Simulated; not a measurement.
# The substitutional impurity B_Si in Si3N4 (P6_3/m) at charge −1

How does the lattice of Si3N4 (P6_3/m) respond to B_Si at charge −1, and which states lie at the filling edge? The model is a cell of 126 host atoms with 1 Si taken out and 1 B put in.

Method: plane-wave PAW DFT, PBEsol; relaxation and single points of a defect supercell at fixed charge in a uniform background.

## 1. Set-up

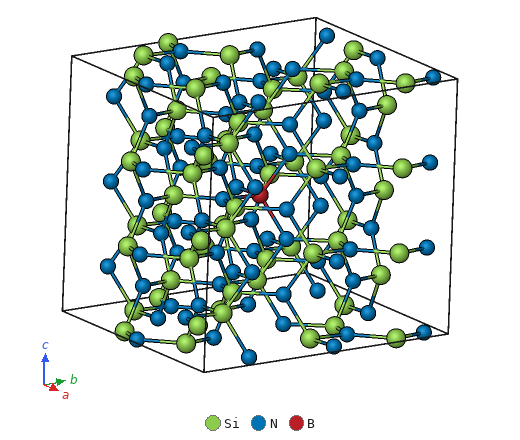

Start, viewed slightly off an axis; silicon green, nitrogen blue, boron red. Some periodic images of atoms are drawn too.

The cell holds 126 atoms: 53 Si, 72 N and 1 B. Its edges and angles: a = 13.206 Å, b = 13.206 Å, c = 8.731 Å, α = 90.0°, β = 90.0°, γ = 120.0°. It derives from Si3N4 (space group P6_3/m). Nearest the centre at fractional (0.353, 0.473, 0.583): B44 at 0.00 Å, N62 at 1.73 Å, N113 at 1.74 Å, N71 at 1.74 Å, N67 at 1.74 Å, Si86 at 2.91 Å, Si2 at 2.91 Å, Si56 at 3.00 Å. The cell carries charge −1.

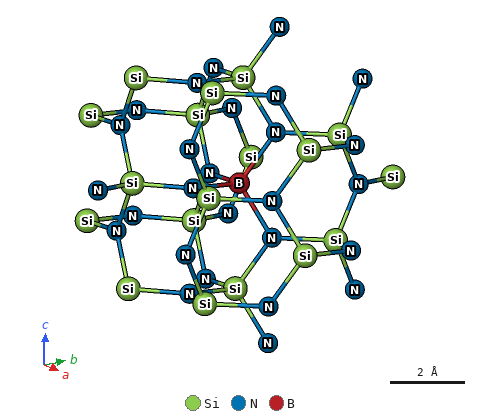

The atoms within 5 Å of the centre.

Known beforehand: the electronic dielectric constant, (4.29, 4.29, 4.37), and the static one, (8.29, 8.29, 8.25), from a response run on this crystal (DFPT, PBEsol) at that run's own cell.

The cell's shortest repeat is 8.7 Å.

## 2. Geometry, PBEsol

Each atom starts 0.05 Å or so off its site in a random direction: a symmetric start keeps its symmetry, and would miss off-centre moves and Jahn–Teller distortions. Forces are taken at one point at (¼, ¼, ¼). The cell holds 1 electron more than the neutral one, with a uniform background that keeps it neutral on the whole.

File qm1.relax/input.yaml:

```yaml
crystal:
  lattice:
    - [11.43668588, 6.60297367, 0.0]
    - [-11.43668588, 6.60297367, 0.0]
    - [0.0, 0.0, 2.91025578]
  atoms:
    - { symbol: Si, position: [0.01950046, 0.80655545, 0.75] }
    - { symbol: Si, position: [0.3528338, 0.47322211, 0.75] }
    - { symbol: Si, position: [0.68616713, 0.13988878, 0.75] }
    - { symbol: Si, position: [0.21294502, 0.01950046, 0.25] }
    - { symbol: Si, position: [0.54627835, 0.68616713, 0.25] }
    - { symbol: Si, position: [0.87961168, 0.3528338, 0.25] }
    - { symbol: Si, position: [0.13988878, 0.45372165, 0.25] }
    - { symbol: Si, position: [0.47322211, 0.12038832, 0.25] }
    - { symbol: Si, position: [0.80655545, 0.78705498, 0.25] }
    - { symbol: Si, position: [0.19344455, 0.21294502, 0.75] }
    - { symbol: Si, position: [0.52677789, 0.87961168, 0.75] }
    - { symbol: Si, position: [0.86011122, 0.54627835, 0.75] }
    - { symbol: Si, position: [0.12038832, 0.6471662, 0.75] }
    - { symbol: Si, position: [0.45372165, 0.31383287, 0.75] }
    - { symbol: Si, position: [0.78705498, 0.98049954, 0.75] }
    - { symbol: Si, position: [0.31383287, 0.86011122, 0.25] }
    - { symbol: Si, position: [0.6471662, 0.52677789, 0.25] }
    - { symbol: Si, position: [0.98049954, 0.19344455, 0.25] }
    - { symbol: "N", position: [0.0, 0.66666667, 0.75] }
    - { symbol: "N", position: [0.33333333, 0.33333333, 0.75] }
    - { symbol: "N", position: [0.66666667, 0.0, 0.75] }
    - { symbol: "N", position: [0.0, 0.33333333, 0.25] }
    - { symbol: "N", position: [0.33333333, 0.0, 0.25] }
    - { symbol: "N", position: [0.66666667, 0.66666667, 0.25] }
    - { symbol: "N", position: [0.21345843, 0.45653274, 0.75] }
    - { symbol: "N", position: [0.54679176, 0.12319941, 0.75] }
    - { symbol: "N", position: [0.8801251, 0.78986608, 0.75] }
    - { symbol: "N", position: [0.09025902, 0.8801251, 0.25] }
    - { symbol: "N", position: [0.42359235, 0.54679176, 0.25] }
    - { symbol: "N", position: [0.75692569, 0.21345843, 0.25] }
    - { symbol: "N", position: [0.12319941, 0.57640765, 0.25] }
    - { symbol: "N", position: [0.45653274, 0.24307431, 0.25] }
    - { symbol: "N", position: [0.78986608, 0.90974098, 0.25] }
    - { symbol: "N", position: [0.21013392, 0.09025902, 0.75] }
    - { symbol: "N", position: [0.54346726, 0.75692569, 0.75] }
    - { symbol: "N", position: [0.87680059, 0.42359235, 0.75] }
    - { symbol: "N", position: [0.1198749, 0.21013392, 0.25] }
    - { symbol: "N", position: [0.45320824, 0.87680059, 0.25] }
    - { symbol: "N", position: [0.78654157, 0.54346726, 0.25] }
    - { symbol: "N", position: [0.24307431, 0.78654157, 0.75] }
    - { symbol: "N", position: [0.57640765, 0.45320824, 0.75] }
    - { symbol: "N", position: [0.90974098, 0.1198749, 0.75] }
  supercell: [1, 1, 3]
  defects: [{ substitution: { at: 43, symbol: B } }]
total_charge: -1
basis:
  ecutwfc: 420
  xc_grid: 2
hamiltonian:
  xc: pbesol
  pseudopotentials: { kind: paw, paw: { folder: soft_1 }, xc_functional: pbe }
kpoints:
  mp_grid: { grid: [1, 1, 1], shift: [0.25, 0.25, 0.25] }
scf:
  occupations: { method: fixed }
  max_iter: 100
output:
  forces: true
  charged_corrections: { epsilon: [4.29, 4.29, 4.37], static_epsilon: [8.29, 8.29, 8.25] }
relax:
  f_tol: 0.02
  max_steps: 80
  random_displacement: { amplitude: 0.05, seed: 475 }
checkpoint:
  write: "../qm1.relax.run"
  compress: false
  write_wavefunctions: true
  write_every: 100000
```

Launch:

```
$ dft run input.yaml --threads 8 --pin off --max-ram 22609MiB --backend cpu --events-out ev --progress --plain --runs-dir out
```

Numbers of over 12 decimals in the logs are rounded to 6 here.

Output:

```text
[... repeated set-up lines and file paths are left out, and long positions are rounded to six places ...]
Engine: dft, aarch64-unknown-linux-gnu
Pseudopotentials: kind: paw
Pseudopotential: Si, paw, valence charge 4, recommended cutoff 420 eV (normal), soft_1/Si.paw
Pseudopotential: N, paw, valence charge 5, recommended cutoff 420 eV (normal), soft_1/N.paw
Pseudopotential: B, paw, valence charge 3, recommended cutoff 420 eV (normal), soft_1/B.paw
Functional definition: PBEsol
  exchange = pbesol_x
  correlation = pbesol_c
Crystal: 126 atoms, lattice volume = 1318.628 Å³
Basis set: ecut = 420 eV, 25805 PW (Γ), exchange–correlation on 180×180×120 points (8 copies of the dense FFT grid, shifted against one another)
Bands: 414, of which v1, the nominal top of the filled ones, is band 288 counted from 1 (287 counted from 0)
Symmetry: 1 space group operations
k-points: 1
Non-local potential: Si, projectors of the file, l = 0: 2, l = 1: 2, l = 2: 1
Non-local potential: N, projectors of the file, l = 0: 2, l = 1: 2, l = 2: 1
Non-local potential: B, projectors of the file, l = 0: 2, l = 1: 2, l = 2: 1
PAW form: soft (Blöchl's): semilocal exchange-correlation on the pseudo side does not see the compensation charge
PAW frozen core: Si, regenerated for the run's functional, and the local potential with it (the file was generated under x = pbe(κ = 0.804, μ = 0.219515), c = pbe(β = 0.066725))
PAW frozen core: N, regenerated for the run's functional, and the local potential with it (the file was generated under x = pbe(κ = 0.804, μ = 0.219515), c = pbe(β = 0.066725))
PAW frozen core: B, regenerated for the run's functional, and the local potential with it (the file was generated under x = pbe(κ = 0.804, μ = 0.219515), c = pbe(β = 0.066725))
PAW one-centre angular grid: Si, 110 points (default); XC on 64 Gauss nodes
PAW one-centre angular grid: N, 110 points (default); XC on 64 Gauss nodes
PAW one-centre angular grid: B, 110 points (default); XC on 64 Gauss nodes
Initial density: superposition of atomic densities (chi_scale 0.1, normalization cell, long waves kept (reshape's long-wave potential 0.10 eV rms))
Initial wavefunctions: pseudopotential atomic-orbital guess
Functional: x = pbesol(κ = 0.804, μ = 0.123457), c = pbesol(β = 0.046)
SCF iter   1: F=—  HF=-60571.825493 eV  |F-HF|=—  |Δ(HF+E_count)|=         —  Δρ=1.46e-1  dr2=2.94e2  ethr=3.10e-3  ⟨swp⟩=6.0  Hψ=1647  notcnv=0  defer=122
preconditioner: auto → Resta (q_TF=auto, 2.377 Å⁻¹)  ε∞=3.6  [insulator: Δε(μ)=6.024 eV  Ē_g=15.339 eV  n_scr=282 (ndim 8)  ℏωp=24.5 eV  f_vac=0.010  ε∞_Penn≈3.6]
SCF iter   2: F=—  HF=-60482.712397 eV  |F-HF|=—  |Δ(HF+E_count)|=    8.91e1  Δρ=4.83e-2  dr2=1.74e1  ethr=3.10e-3  ⟨swp⟩=4.0  Hψ=941  notcnv=0  defer=122
SCF iter   3: F=—  HF=-60479.477676 eV  |F-HF|=—  |Δ(HF+E_count)|=    3.23e0  Δρ=2.35e-2  dr2=4.00e0  ethr=3.02e-3  ⟨swp⟩=2.0  Hψ=425  notcnv=0  defer=123
SCF iter   4: F=—  HF=-60478.900148 eV  |F-HF|=—  |Δ(HF+E_count)|=   5.78e-1  Δρ=2.80e-3  dr2=1.09e-1  ethr=6.95e-4  ⟨swp⟩=3.0  Hψ=583  notcnv=0  defer=124
SCF iter   5: F=—  HF=-60478.912241 eV  |F-HF|=—  |Δ(HF+E_count)|=   1.21e-2  Δρ=1.33e-3  dr2=2.64e-2  ethr=1.90e-5  ⟨swp⟩=3.0  Hψ=582  notcnv=0  defer=124
SCF iter   6: F=—  HF=-60478.923596 eV  |F-HF|=—  |Δ(HF+E_count)|=   1.14e-2  Δρ=3.52e-4  dr2=2.68e-3  ethr=4.59e-6  ⟨swp⟩=2.0  Hψ=643  notcnv=0  defer=124
SCF iter   7: F=—  HF=-60478.925916 eV  |F-HF|=—  |Δ(HF+E_count)|=   2.32e-3  Δρ=1.80e-4  dr2=5.30e-4  ethr=4.65e-7  ⟨swp⟩=2.0  Hψ=578  notcnv=0  defer=124
SCF iter   8: F=—  HF=-60478.926280 eV  |F-HF|=—  |Δ(HF+E_count)|=   3.64e-4  Δρ=7.50e-5  dr2=8.76e-5  ethr=9.21e-8  ⟨swp⟩=2.0  Hψ=579  notcnv=0  defer=124
SCF iter   9: F=-60478.926356 eV  HF=-60478.926352 eV  |F-HF|=4.30e-6  |Δ(HF+E_count)|=   7.21e-5  Δρ=1.79e-5  dr2=5.37e-6  ethr=1.74e-9  ⟨swp⟩=3.0  Hψ=1503  notcnv=0
SCF 1 converged in 9 iterations: F = -60478.926356 eV  dr2 = 5.37e-6
  greatest PAW one-centre occupation: 0.796 electrons in one spin orbital (limit 2), on the N atom at site 60 (counted from 0), in its partial waves of l = 0
relax step   1: F+E_penalty+E_count = -60478.92635609 eV  Δ(F+E_penalty+E_count) = +0.000e0 eV  max|allowed force component| = 3.815e0 eV/Å  Δτ_max = 0.0000 Å  (9 SCF iters, dr2 threshold 1.00e-5 eV, accepted)
[... the SCF cycles and remarks between the steps are left out from here to the last step ...]
relax step   2: F+E_penalty+E_count = -60482.77655118 eV  Δ(F+E_penalty+E_count) = -3.850e0 eV  max|allowed force component| = 2.188e0 eV/Å  Δτ_max = 0.0964 Å  (6 SCF iters, dr2 threshold 1.00e-4 eV, accepted)
relax step   3: F+E_penalty+E_count = -60484.71248286 eV  Δ(F+E_penalty+E_count) = -1.936e0 eV  max|allowed force component| = 5.270e-1 eV/Å  Δτ_max = 0.0854 Å  (6 SCF iters, dr2 threshold 1.00e-4 eV, accepted)
relax step   4: F+E_penalty+E_count = -60484.74485340 eV  Δ(F+E_penalty+E_count) = -3.237e-2 eV  max|allowed force component| = 3.141e-1 eV/Å  Δτ_max = 0.0315 Å  (5 SCF iters, dr2 threshold 1.74e-5 eV, accepted)
relax step   5: F+E_penalty+E_count = -60484.75697607 eV  Δ(F+E_penalty+E_count) = -1.212e-2 eV  max|allowed force component| = 2.849e-2 eV/Å  Δτ_max = 0.0114 Å  (5 SCF iters, dr2 threshold 6.17e-6 eV, accepted)
relax step   6: F+E_penalty+E_count = -60484.75745744 eV  Δ(F+E_penalty+E_count) = -4.814e-4 eV  max|allowed force component| = 2.208e-2 eV/Å  Δτ_max = 0.0027 Å  (5 SCF iters, accepted)
SCF iter   1: F=—  HF=-60484.758291 eV  |F-HF|=—  |Δ(HF+E_count)|=         —  Δρ=7.64e-5  dr2=6.04e-5  ethr=1.48e-7  ⟨swp⟩=4.0  Hψ=790  notcnv=0  defer=124
SCF iter   2: F=—  HF=-60484.757495 eV  |F-HF|=—  |Δ(HF+E_count)|=   7.97e-4  Δρ=4.10e-5  dr2=1.64e-5  ethr=1.05e-8  ⟨swp⟩=2.0  Hψ=641  notcnv=0  defer=119
SCF iter   3: F=—  HF=-60484.757490 eV  |F-HF|=—  |Δ(HF+E_count)|=   4.71e-6  Δρ=8.81e-6  dr2=8.00e-7  ethr=2.85e-9  ⟨swp⟩=2.0  Hψ=514  notcnv=0  defer=119
SCF iter   4: F=-60484.757490 eV  HF=-60484.757490 eV  |F-HF|=8.05e-9  |Δ(HF+E_count)|=   1.63e-7  Δρ=2.43e-6  dr2=6.26e-8  ethr=1.74e-11  ⟨swp⟩=5.0  Hψ=1363  notcnv=0
SCF 7 converged in 4 iterations: F = -60484.757490 eV  dr2 = 6.26e-8
relax step   7: F+E_penalty+E_count = -60484.75748963 eV  Δ(F+E_penalty+E_count) = -3.219e-5 eV  max|allowed force component| = 2.523e-3 eV/Å  Δτ_max = 0.0016 Å  (4 SCF iters, accepted)
NSCF: frozen V_eff on 1 k-points
the band table was solved once a step of the walk had ended and its energy, with any forces and stress, was formed, with the checks that follow a solve (2146 applications of the Hamiltonian). They found nothing against the state; [...]
SCF converged after 4 iterations
Free energy (F): -60484.757490 eV
Harris-Foulkes:  -60484.757490 eV  (|F-HF|=8.05e-9)
Internal energy: -60484.757490 eV  (E = F + TS)
E sigma→0 (E₀):  -60484.757490 eV
Fermi energy:    8.060468 eV
--- Per-component energies (eV) ---
  E_band       = 457.772529
  E_kinetic    = 11949.318807
  E_local      = -18245.960584  (includes V_loc(G=0)·N_el)
  E_nonlocal   = 3656.876397
  E_hartree    = 6409.962989
  E_xc         = -7352.955019
  E_vxc        = -8125.385189  (∫ρ·V_xc dr)
  E_paw        = -35370.564241  (= ΣΔE_a)
  E_vpaw       = -1597.067368  (= ΣTr[D̂ρ^β])
  E_aug_tail   = 0.064364  (compensation charges beyond the density's cutoff)
  E_ewald      = -21535.210744
  E_core_change = 3.710543  (= ΣΔE_core)
  E_smearing   = -0.000000  (= −TS)
  E_closure    = 0.000000  (closes the sum)
  E_deformation_potential = -16.190468  (in the stress; not in F)
  Σ components = -60484.757490   (vs F -60484.757490, Δ=0.00e0)
--- Forces (eV/Å), atoms counted from 1 ---
  atom   1  Si     0.00042465     0.00030889    -0.00004603
  atom   2  Si    -0.00132732    -0.00025911    -0.00156819
  [... 41 atoms left out ...]
  atom  44  B     -0.00252309     0.00019264     0.00086190
  [... 2 atoms left out ...]
  atom  47  Si     0.00042867     0.00071365     0.00004246
  [... 4 atoms left out ...]
  atom  52  Si    -0.00189711     0.00082749     0.00012446
  [... 3 atoms left out ...]
  atom  56  Si    -0.00084589     0.00010840     0.00010335
  [... 5 atoms left out ...]
  atom  62  N      0.00240658    -0.00031263     0.00005723
  [... 4 atoms left out ...]
  atom  67  N      0.00075099    -0.00038466     0.00006825
  [... 3 atoms left out ...]
  atom  71  N      0.00060087     0.00043427     0.00024346
  [... 14 atoms left out ...]
  atom  86  Si    -0.00101048    -0.00030208     0.00110138
  [... 26 atoms left out ...]
  atom 113  N      0.00082393    -0.00156695    -0.00130421
  [... 13 atoms left out ...]
  max |Σ_I F_I| component: 1.75e-5 eV/Å
--- Charged-cell corrections in eV (Makov–Payne, q = -1.000 e, ε = [8.290, 8.290, 8.250]) ---
  F (periodic)     = -60484.757490  (uncorrected; the corrections below are reported, never added to it)
  E_corr1          = +0.218289  (monopole, q²α_M/2ε̄L, of the cell on which ε is isotropic)
  F Makov-Payne    = -60484.539200  (F + E_corr1; no measured alignment; for a localised charge, not one spread in a band: unchecked)
  no potential alignment in this run, which stands beside a crystal: run the host's input off dft write-host-input, and read the two finished runs by dft place-levels (neither reads a slab, a wire or a sheet, whose cell leaves a vacuum)
--- Band table (eV) ---
  k-point 0: bands = ["-9.8992", "-9.7605", "-9.6522", "-9.2619", [... 406 left out ...] "17.0614", "17.0931", "17.1025", "17.1163"]
--- Relaxed structure (7 steps of the walk, 7 accepted, 0 SCFs on fresh bases) ---
  F+E_penalty+E_count = -60484.75748963 eV   max|allowed force component| = 2.523e-3 eV/Å
  atoms:
    - { symbol: Si, position: [0.019715, 0.807213, 0.250970] }
    - { symbol: Si, position: [0.353355, 0.473167, 0.256394] }
    [... 41 atoms left out ...]
    - { symbol: B, position: [0.350656, 0.472173, 0.583723] }
    [... 2 atoms left out ...]
    - { symbol: Si, position: [0.539138, 0.679224, 0.420220] }
    [... 4 atoms left out ...]
    - { symbol: Si, position: [0.198586, 0.221931, 0.583726] }
    [... 3 atoms left out ...]
    - { symbol: Si, position: [0.450767, 0.318186, 0.583719] }
    [... 5 atoms left out ...]
    - { symbol: N, position: [0.335421, 0.344462, 0.583740] }
    [... 4 atoms left out ...]
    - { symbol: N, position: [0.221467, 0.456561, 0.583718] }
    [... 3 atoms left out ...]
    - { symbol: N, position: [0.417865, 0.540916, 0.428614] }
    [... 14 atoms left out ...]
    - { symbol: Si, position: [0.353355, 0.473172, 0.911051] }
    [... 26 atoms left out ...]
    - { symbol: N, position: [0.417870, 0.540924, 0.738835] }
    [... 13 atoms left out ...]
```

Elapsed: 1.8 min, on 8 threads of Arm Neoverse V2, shared host; peak memory 3.1 GiB; 13 min of CPU time.

Relaxation path:

```csv
step,energy less that of the first step (eV),largest force component (eV/Å)
1,0.0000,3.8148
2,-3.8502,2.1881
3,-5.7861,0.5270
4,-5.8185,0.3141
5,-5.8306,0.0285
6,-5.8311,0.0221
7,-5.8311,0.0025
```

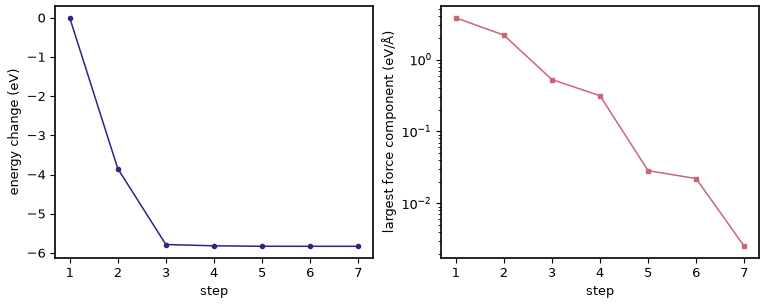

Energy and largest force along the relaxation.

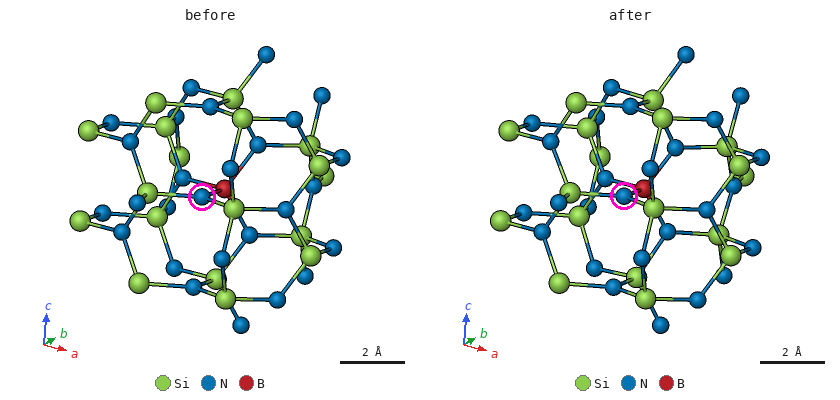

Before and after: the atoms that start within 5 Å of the centre. N62, which moves most, is ringed if it is among them.

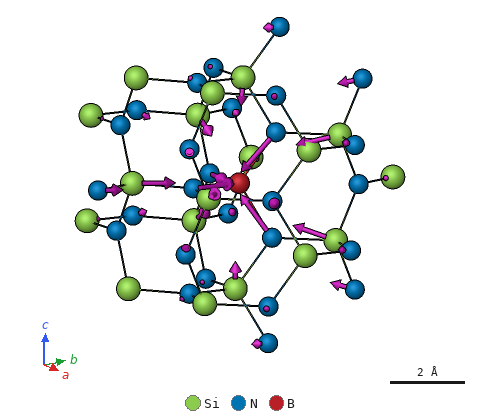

Displacements in the relaxation from the typed sites near the centre, exaggerated, the mean shift taken out; the longest in the cell stands for 0.13 Å.

The atoms that moved most (Å, from the sites as typed, ahead of the random displacement, the mean shift of all atoms taken out):

```csv
atom,dx,dy,dz,length
N62,-0.102,0.084,0.000,0.132
N71,0.003,-0.080,0.101,0.129
N113,0.003,-0.080,-0.101,0.129
N67,0.093,0.049,0.000,0.105
Si47,-0.001,-0.097,0.028,0.100
Si89,-0.001,-0.097,-0.028,0.100
Si52,-0.043,0.090,0.000,0.099
Si56,-0.082,0.006,0.000,0.083
```

The largest force component ends at 0.0025 eV/Å, within the tolerance of 0.02 eV/Å. The energy fell by 5.83 eV, counted from the randomly displaced start.

Neighbours of B44 at the end:

```csv
atom,distance (Å)
N62,1.595
N67,1.613
N71,1.625
N113,1.625
Si86,2.858
Si2,2.858
Si52,2.884
Si56,2.928
Si91,2.966
Si49,2.966
Si89,2.984
Si47,2.984
```

(Continued in part 2 of 2.)

[Logs are printed without paths, hosts, clocks, repeated set-up lines and the standing remarks that a program may print on its own settings, such as how far it seeks lower states.]

[Hosts, paths, dates, database ids (printed as entryN), source tags and the programs' standing remarks are cut or masked in the printed files.]

[A defect's name tells the site on which it was built; relaxed atoms can leave that site.]

[For some hosts the program warned that the k-mesh of the response run may be too coarse for force constants and the static dielectric constant; such warnings are not shown here.]
